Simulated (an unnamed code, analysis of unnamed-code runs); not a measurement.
# monolayer ScCl3 with V_Sc, part 3 of 3

Question: what does V_Sc cost in monolayer ScCl3, which spin state does it take, and where do its states lie against the vacuum level? Model: a cell of 32 host atoms with 1 Sc taken out, with vacuum above and below.

unnamed code; plane-wave PAW DFT, PBE; supercells relaxed in a periodic cell with vacuum, the primitive cell and the final single points with the Coulomb interaction cut along the normal.

So far. Step 4 (Band edges against the vacuum level): The band edges were searched for over the zone, on the density of this mesh. The valence top lies 8.21 eV and the conduction bottom 4.29 eV below the vacuum level: a gap of 3.92 eV. Step 5 (Relaxing the neutral defect): With the common shift of the atoms taken out, the largest displacement is 0.33 Å, and the sheet with its defect is 0.14 Å thicker than the perfect one.

## (6) Energies and states on the vacuum scale

Level of this step: plane-wave PAW DFT, PBE, Coulomb cut-off along the normal; single point of a defect in a monolayer on the structure relaxed with PBE (unnamed code).

Single points with the cut-off give energies without the images along the normal, and levels against the vacuum; the images in the plane remain.

The cell differs from the one that the last finished run ended in (c 17.000 → 33.000 Å).

Input file q0_M1.point.pbe/input.yaml:

```yaml
crystal:
  lattice:
    - [12.97238876, 0.0, 0.0]
    - [-6.48619438, 11.23441821, 0.0]
    - [0.0, 0.0, 33.0]
  atoms:
    - { symbol: Sc, position: [-0.00093173, 0.0027196, 0.499995] }
    - { symbol: Sc, position: [0.32541304, 0.1498146, 0.49989381] }
[... 2 atom lines left out ...]
    - { symbol: Cl, position: [0.36251245, 0.33070186, 0.46481639] }
    - { symbol: Cl, position: [0.36211654, 0.53193915, 0.53432119] }
[... 13 atom lines left out ...]
    - { symbol: Cl, position: [0.67006948, 0.53249071, 0.46488515] }
[... 3 atom lines left out ...]
    - { symbol: Cl, position: [0.46868761, 0.3305348, 0.535154] }
[... 1 atom line left out ...]
    - { symbol: Cl, position: [0.46841373, 0.63896381, 0.46410452] }
[... 3 atom lines left out ...]
    - { symbol: Cl, position: [0.66975232, 0.63866069, 0.53513279] }
    - { symbol: Cl, position: [0.47962711, 0.8371908, 0.54376126] }
  periodic: [true, true, false]
basis:
  ecutwfc: 420
  xc_grid: 2
hamiltonian:
  xc: pbe
kpoints:
  mp_grid: { grid: [1, 1, 1] }
magnetization:
  spin_polarized: true
  initial_magnetization: 1
  spin_locking: { lock_magnetization: hard }
scf:
  occupations: { method: fixed }
  max_iter: 100
output:
  forces: true
  eigenvalues: true
  eigenstates: { localisation: true }
  populations: true
  band_densities: [{ bands: [v1, v1] }, { bands: [c1, c1] }]
  dos: { e_range: [-4, 4], de: 0.05, method: smearing }
  write_density: true
  write_potential: true
  volumetric_format: npy
checkpoint:
  write: "../q0_M1.point.pbe.run"
  compress: false
  write_wavefunctions: false
  write_every: 100000
```

Run with:

```console
dft run input.yaml --threads 4 --pin off --max-ram 15073MiB --backend cpu --events-out ev --progress --plain --runs-dir out
```

Numbers of over 12 decimals in the logs are rounded to 6 here.

Output:

```text
[...]
Crystal: 31 atoms, lattice volume = 4809.329 Å³
Basis set: ecut = 420 eV, 94167 PW (Γ), exchange–correlation on 180×180×450 points (8 copies of the dense FFT grid, shifted against one another)
Bands: 154, of which v1, the nominal top of the filled ones, is band 123 counted from 1 (122 counted from 0)
Symmetry: 1 space group operations
[...]
k-points: 1
[...]
Starting moments: Σ|m| = 1 μB on 31 of 31 sites
[...]
SCF iter   1: F=—  HF=-40919.289160 eV  |F-HF|=—  |Δ(HF+E_count)|=         —  Δρ=7.85e-3 (↑7.74e-3 ↓7.85e-3)  dr2=1.61e1  dr2_m=1.15e-1  M=1.000 μB ∫|m|=1.043 μB  β_m=0.30  ethr=3.10e-3  ⟨swp⟩=4.0  Hψ=1106  notcnv=0  defer=50
[...]
SCF iter  40: F=-40915.602859 eV  HF=-40915.602859 eV  |F-HF|=3.49e-10  |Δ(HF+E_count)|=   2.30e-9  Δρ=2.00e-7 (↑1.37e-7 ↓2.00e-7)  dr2=3.36e-9  dr2_m=9.13e-10  M=1.000 μB ∫|m|=3.263 μB  ethr=1.14e-11  ⟨swp⟩=8.0  Hψ=1753  notcnv=0
at 9 of the mixer's solves, the last at iteration 31, it left a direction of its history that read negative out of its fit and stepped the other way along it
SCF 1 converged in 40 iterations: F = -40915.602859 eV  dr2 = 3.36e-9
[...]
SCF converged after 40 iterations
[...]
Magnetization: 1.0000 μB (123.0000 up, 122.0000 down)
Absolute magnetization: 3.2589 μB (∫|ρ↑−ρ↓|, with the PAW one-centre terms)
[...]
Per-site moments (μB) at R_I (Å): [(1.8987056741609217e-5, 1.020098), (-0.0095622, 1.005957), (0.000375927, 1.031340), [... 28 left out ...]
Free energy (F): -40915.602859 eV
[...]
Internal energy: -40915.602859 eV  (E = F + TS)
E sigma→0 (E₀):  -40915.602859 eV
Fermi energy:    -7.810674 (↑ -7.810674, ↓ -7.813203) eV
[...]
--- Forces (eV/Å), atoms counted from 1 ---
  atom   1  Sc    -0.01116105     0.00650581     0.00673347
  atom   2  Sc    -0.00055068     0.00355269     0.00751533
  [... 2 atoms left out ...]
  atom   5  Cl    -0.00033962    -0.00084403    -0.00041566
  atom   6  Cl    -0.00259910     0.00083966    -0.00022636
  atom   7  Cl     0.00066416    -0.00263269    -0.00400741
  [... 2 atoms left out ...]
  atom  10  Sc     0.00094866    -0.00241225     0.00342692
  [... 9 atoms left out ...]
  atom  20  Cl     0.00138782     0.00080042    -0.00158158
  [... 3 atoms left out ...]
  atom  24  Cl     0.00336133     0.00025785     0.00050785
  atom  25  Sc     0.00007806    -0.00274079     0.00588684
  atom  26  Cl    -0.00075157    -0.00074810     0.00082887
  [... 3 atoms left out ...]
  atom  30  Cl     0.00111576     0.00205827    -0.00059893
  [... 1 atom left out ...]
  max |Σ_I F_I| component: 1.62e-5 eV/Å
--- Band table (eV) ---
[...]
--- Löwdin populations: 31 sites ---
  site symbol       q [e]    m [muB]
     0     Sc      9.9644     0.0000
     1     Sc      9.9840    -0.0235
  [... 2 atoms left out ...]
     4     Cl      7.1280     0.5045
     5     Cl      7.1275     0.5047
     6     Cl      7.3084    -0.0002
  [... 2 atoms left out ...]
     9     Sc      9.9839    -0.0235
  [... 9 atoms left out ...]
    19     Cl      7.1282    -0.5030
  [... 3 atoms left out ...]
    23     Cl      7.1281     0.5036
    24     Sc      9.9839     0.0234
    25     Cl      7.1288     0.5033
  [... 3 atoms left out ...]
    29     Cl      7.1282    -0.5033
  [... 1 atom left out ...]
  spilling = 0.003445 (of n_electrons = 245.000000)
--- Band densities, each state counted as filled ---
  window                                       electrons  max residual (eV)  cut levels
  bands: [v1, v1]                    1.000000 + 1.000000             1.9e-4           0
  bands: [c1, c1]                    1.000000 + 1.000000             1.9e-4           0
```

Elapsed: 2.1 min, on 4 threads of Arm Neoverse V2, shared host; peak memory 5.1 GiB; 8.3 min of CPU time.

With the cut-off the largest force on the relaxed structure is 0.015 eV/Å, so the structure stays at rest.

From eigenstates.tsv, first k-point; energies on the run's zero. The participation number counts the atoms that a state is spread over, of 31; bands count from 0.

| spin | band | energy (eV) | occupation | participation | largest share on | share |
| --- | --- | --- | --- | --- | --- | --- |
| down | 116 | -8.071 | 1.00 | 9.8 | Cl5 | 0.17 |
| down | 117 | -8.056 | 1.00 | 14.6 | Cl30 | 0.11 |
| down | 118 | -7.999 | 1.00 | 9.1 | Cl26 | 0.24 |
| down | 119 | -7.974 | 1.00 | 5.9 | Cl24 | 0.31 |
| down | 120 | -7.909 | 1.00 | 5.4 | Cl6 | 0.29 |
| down | 121 | -7.813 | 1.00 | 3.0 | Cl20 | 0.41 |
| down | 122 | -6.798 | 0.00 | 4.1 | Cl5 | 0.30 |
| down | 123 | -6.782 | 0.00 | 4.1 | Cl26 | 0.30 |
| down | 124 | -4.242 | 0.00 | 5.8 | Sc18 | 0.34 |
| down | 125 | -4.204 | 0.00 | 6.8 | Sc17 | 0.24 |
| down | 126 | -4.204 | 0.00 | 6.8 | Sc9 | 0.26 |
| up | 117 | -8.077 | 1.00 | 14.1 | Cl7 | 0.11 |
| up | 118 | -8.070 | 1.00 | 6.0 | Cl6 | 0.28 |
| up | 119 | -8.025 | 1.00 | 9.5 | Cl30 | 0.18 |
| up | 120 | -7.958 | 1.00 | 4.1 | Cl20 | 0.35 |
| up | 121 | -7.833 | 1.00 | 4.7 | Cl5 | 0.26 |
| up | 122 | -7.811 | 1.00 | 5.3 | Cl26 | 0.25 |
| up | 123 | -6.786 | 0.00 | 2.2 | Cl20 | 0.48 |
| up | 124 | -4.242 | 0.00 | 5.8 | Sc18 | 0.34 |
| up | 125 | -4.205 | 0.00 | 6.8 | Sc17 | 0.25 |
| up | 126 | -4.204 | 0.00 | 6.8 | Sc9 | 0.24 |
| up | 127 | -4.069 | 0.00 | 6.8 | Sc17 | 0.28 |

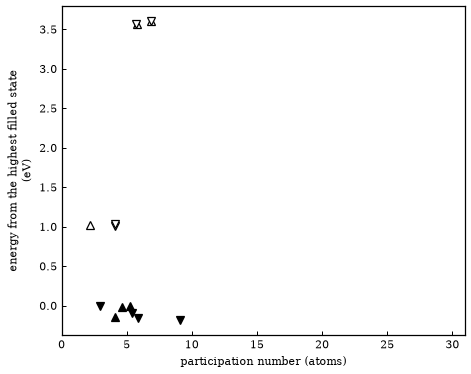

States next to the filling edge at the first k-point: energy against spread. Filled marks are occupied, open marks empty; triangles up and down are the spins.

Under PBE at the zone centre alone, the highest filled state is spin up, spread over 5 of 31 atoms, and the lowest empty one, 1.01 eV above it, is spin down, spread over 4 of 31 atoms.

Löwdin populations of the atoms near the centre, and their excess over far atoms of the same element, which can also hold differences between inequivalent host sites (the log counts sites from 0):

| atom | distance from the centre (Å) | electrons | excess |
| --- | --- | --- | --- |
| Cl6 | 2.32 | 7.128 | -0.183 |
| Cl5 | 2.33 | 7.128 | -0.183 |
| Cl24 | 2.33 | 7.128 | -0.183 |
| Cl20 | 2.34 | 7.128 | -0.183 |
| Cl30 | 2.34 | 7.128 | -0.183 |
| Cl26 | 2.36 | 7.129 | -0.182 |
| Sc2 | 3.93 | 9.984 | 0.021 |
| Sc25 | 3.94 | 9.984 | 0.021 |

The largest moments in the atoms' spheres: Cl6 0.39, Cl5 0.39, Cl30 -0.39, Cl24 0.39, Cl26 0.39, Cl20 -0.39 μB.

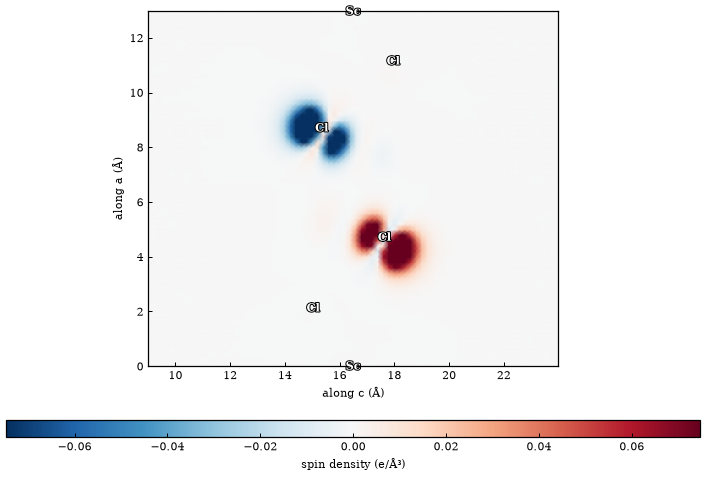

Spin density in the ca plane at fractional y = 0.500, through the centre, with atoms of Cl and Sc within 0.45 Å of it. The far vacuum is left out of the map.

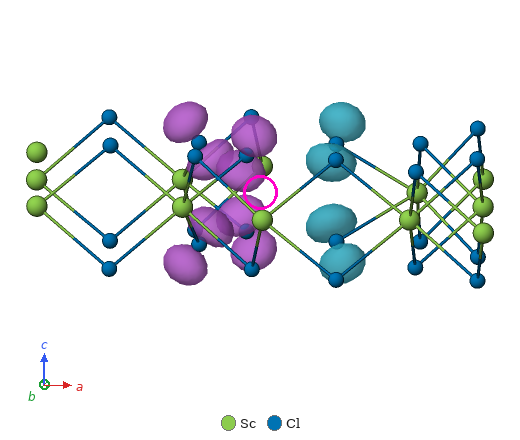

Surfaces of spin density = ±0.1 e/Å³, which hold about 50 % of the integral of its size. The two colours are the two signs. A ring marks the centre wherever it is empty. Bonds to atoms that aren't drawn are left out.

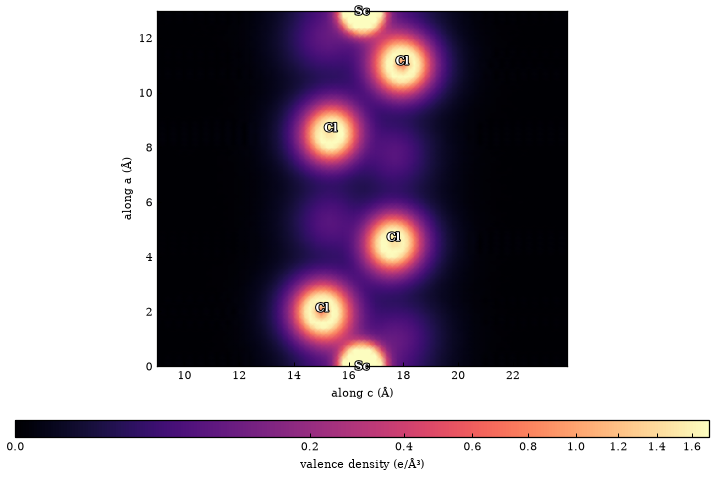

Valence density in the ca plane at fractional y = 0.500, through the centre, with atoms of Cl and Sc within 0.45 Å of it. It is the smooth field of the valence electrons, not physical close to the nuclei. The colour scale is stretched toward low values. The far vacuum is left out of the map.

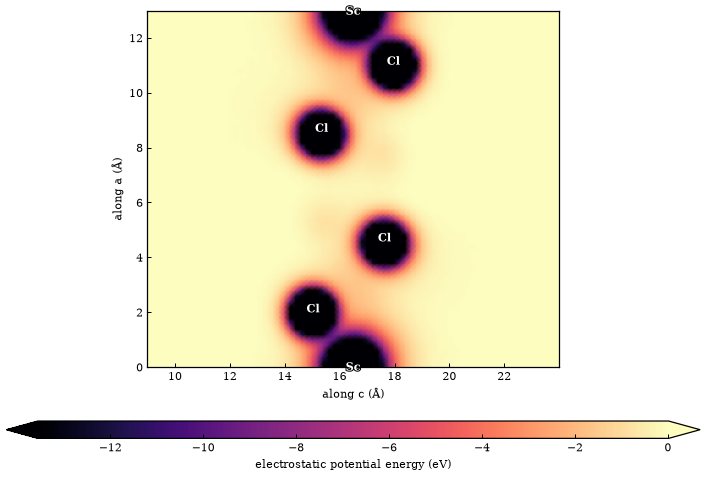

Electrostatic potential energy in the ca plane at fractional y = 0.500, through the centre, with atoms of Cl and Sc within 0.45 Å of it. With pseudopotentials it is smooth inside the atoms' cores, unlike the true potential. The far vacuum is left out of the map.

Formation energy from total energies, with Sc (hcp) as references:

| total moment (μB) | formation energy (eV) |
| --- | --- |
| 1 | 11.33 |

At the limits that the elements set: 2.63 eV (Cl-rich) and 11.33 eV (Sc-rich); other compounds of these elements are not counted.

## (7) What came out

```yaml
valence_top_of_the_perfect_sheet_below_vacuum: 8.21 eV
gap_of_the_perfect_sheet_pbe: 3.92 eV
largest_displacement_common_shift_taken_out: 0.33 Å
atoms_nearest_to_the_centre: Cl 2.32, Cl 2.33, Cl 2.33, Cl 2.34, Cl 2.34, Cl 2.36 Å
formation_energy_elements_as_references_pbe: 11.33 eV
moment_of_the_lowest_state_among_those_obtained: 1 μB
```

In words: Under PBE the neutral defect costs 11.33 eV against the perfect sheet and the elements' reference phases, with the moment held at 1 μB, the only one obtained. What this leaves open: the images lie 13.0 Å apart in the plane; semilocal functionals make the gap too small and spread bound carriers; Kohn–Sham levels are not transition levels, and excitons, strong in sheets, are left out; a free-standing sheet, no substrate.

[Logs are printed without paths, hosts, clocks, repeated set-up lines and the standing remarks that a program may print on its own settings, such as how far it seeks lower states.]

[Hosts, paths, dates, database ids (printed as entryN), source tags and the programs' standing remarks are cut or masked in the printed files.]

[Maps of the electrostatic potential energy from the unnamed code leave out the sawtooth potential of an applied field or a dipole correction, so their vacuum need not be flat.]
